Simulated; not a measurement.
**Run report: C₂H₄OSi, single-point calculation**

C₂H₄OSi, computed with RKS wB97M-V/def2-TZVPP.

The geometry is a minimum found at another level. The geometry comes from this level: PBE0-D4/def2-TZVP.

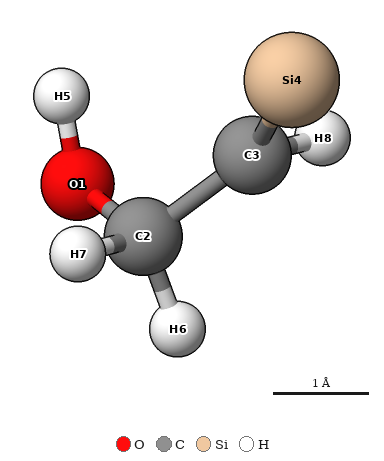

The structure as given in the input (ball-and-stick view, seen at a tilt; atoms are numbered from 1 in the order of the input). Bond lengths as drawn: C–C 1.50 Å, C–H 1.09 to 1.10 Å, C–O 1.42 Å, C–Si 1.71 Å and H–O 0.96 Å.

The input:
```yaml
crystal:
  periodic: [false, false, false]
  atoms:
    - {symbol: O, position_ang: [-0.405544, 1.196486, -0.906641]}
    - {symbol: C, position_ang: [0.037257, 0.581059, 0.289437]}
    - {symbol: C, position_ang: [-0.066662, -0.911681, 0.234529]}
    - {symbol: Si, position_ang: [1.048648, -2.197748, 0.377625]}
    - {symbol: H, position_ang: [0.017134, 0.733148, -1.635722]}
    - {symbol: H, position_ang: [-0.607569, 0.979349, 1.078490]}
    - {symbol: H, position_ang: [1.064206, 0.890156, 0.526385]}
    - {symbol: H, position_ang: [-1.087459, -1.270770, 0.035897]}
basis:
  gaussian: {orbitals: def2-TZVPP}
hamiltonian: {xc: {name: wB97M-V}}
```

Command:
```bash
dft run in.yaml --threads 2 --pin off --events-out ev --progress --plain --max-ram 4352MiB
```

Output:
```
Functional definition: wB97M-V
  name "wB97M-V"
  cite "Mardirossian & Head-Gordon, J. Chem. Phys. 144, 214110 (2016) doi:10.1063/1.4952647"
  cite "Becke, J. Chem. Phys. 107, 8554 (1997) doi:10.1063/1.475007"
  cite "Vydrov & Van Voorhis, J. Chem. Phys. 133, 244103 (2010) doi:10.1063/1.3521275"
  # Of w^i u^j: cxij and so on, Table III.
  parameter omega = 0.3/bohr
  parameter cx = 0.15
  parameter cx01 = 1.007
  parameter cx10 = 0.259
  parameter css00 = 0.443
  parameter css04 = -1.437
  parameter css10 = -4.535
  parameter css20 = -3.390
  parameter css43 = 4.278
  parameter cos00 = 1.000
  parameter cos10 = 1.358
  parameter cos20 = 2.924
  parameter cos21 = -8.812
  parameter cos60 = -1.390
  parameter cos61 = 9.142
  parameter b = 6.0
  parameter c = 0.01
  gx(w, u) = 1 - cx + cx01*u + cx10*w
  gss(w, u) = css00 + css04*u^4 + css10*w + css20*w^2 + css43*w^4*u^3
  gos(w, u) = cos00 + cos10*w + (cos20 + cos21*u)*w^2 + (cos60 + cos61*u)*w^6
  exchange = spin_sum(e_x_unif_sr(omega)*gx(b97_w, b97_u_x)) + cx*exact_x_sr(omega) + exact_x_lr(omega)
  correlation = spin_sum(e_c_pw_mod_same_spin*gss(b97_w, b97_u_same))
      + integral(e_c_pw_mod_opposite_spin*gos(b97_w_opposite, b97_u_opposite)) + vv10(b, c)
1038 factors; their error is unknown
241 factors; integrals over basis functions are off by at most 2.1e-5 eV
mean field evaluation 1: about -12052.5253 eV, gradient 6.1e1 eV
mean field evaluation 2: about -12048.6659 eV, gradient 7.3e1 eV
mean field evaluation 4: about -12060.9581 eV, gradient 2.3e0 eV
mean field evaluation 8: about -12060.9744 eV, gradient 4.8e-1 eV
mean field evaluation 16: about -12060.9748 eV, gradient 1.2e-4 eV
mean field -12060.97476858 eV, -443.2326475230 hartree, gradient 4.9e-5 eV, S^2 0.000000; 0 other end points of the search recorded, 0 dependent functions left out
reference -12060.97481054 eV, -443.2326490650 hartree; 19, 19 occupied and 172, 172 virtual orbitals, 1038 factors
Total energy: -12060.97481054 eV, -443.2326490650 hartree
```

Summary:

```csv
quantity,value
outcome,converged
total energy,−12060.9748 eV
SCF solution under orbital rotations,stable
hardware,"2 threads of Arm Neoverse V2, 23 GiB of memory available, shared host"
wall time,7.5 s (CPU time 15 s)
peak memory,0.51 GiB
```
